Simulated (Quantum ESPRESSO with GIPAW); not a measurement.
# Calculated ¹³C NMR of Al₄C₃

Al₄C₃, trigonal, space group R3̄m (No. 166). GIPAW with PBEsol, as programmed for Quantum ESPRESSO, gave the shielding tensors, after the atoms had been relaxed in the given cell. Shifts (zero: tetramethylsilane) follow from the shieldings by a line fitted to 5 measured values of other solids, which scatter about it by 0.8 ppm. The spectrum is drawn from the tensors for spinning at 15 kHz in 11.7 T, with lines 0.80 ppm wide; couplings between nuclei are left out.

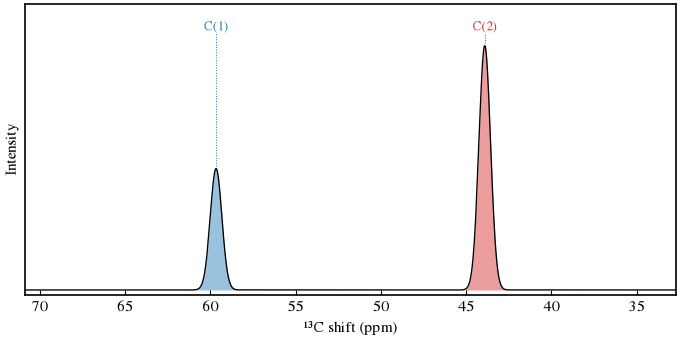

| site | neighbours | atoms in the computed cell | shift (ppm) |
| --- | --- | --- | --- |
| C(1) | six Al at 2.16 Å | 1 | 59.7 |
| C(2) | five Al at 1.92 to 2.17 Å | 2 | 43.9 |

The areas stand as 1 : 2, as the numbers of atoms on the sites do. The scale runs to the left, so the line farthest to the right belongs to the most shielded site, C(2).

Measured cost of this study's runs, whether or not they are used above (PBEsol, Al4C3, 7 atoms, k-mesh 10×10×10, cutoff 55 Ry), all on 4 MPI ranks of Arm Neoverse V1, shared host:

| program | run | wall time |
| --- | --- | --- |
| Quantum ESPRESSO's pw.x | SCF | 7.8 min |
| Quantum ESPRESSO's gipaw.x | NMR shieldings | 54 min |

Each time is that of one step. Some steps read the files of earlier runs, which need not all be listed here.

[This study's Quantum ESPRESSO runs used a patched development version (8.0dev).]
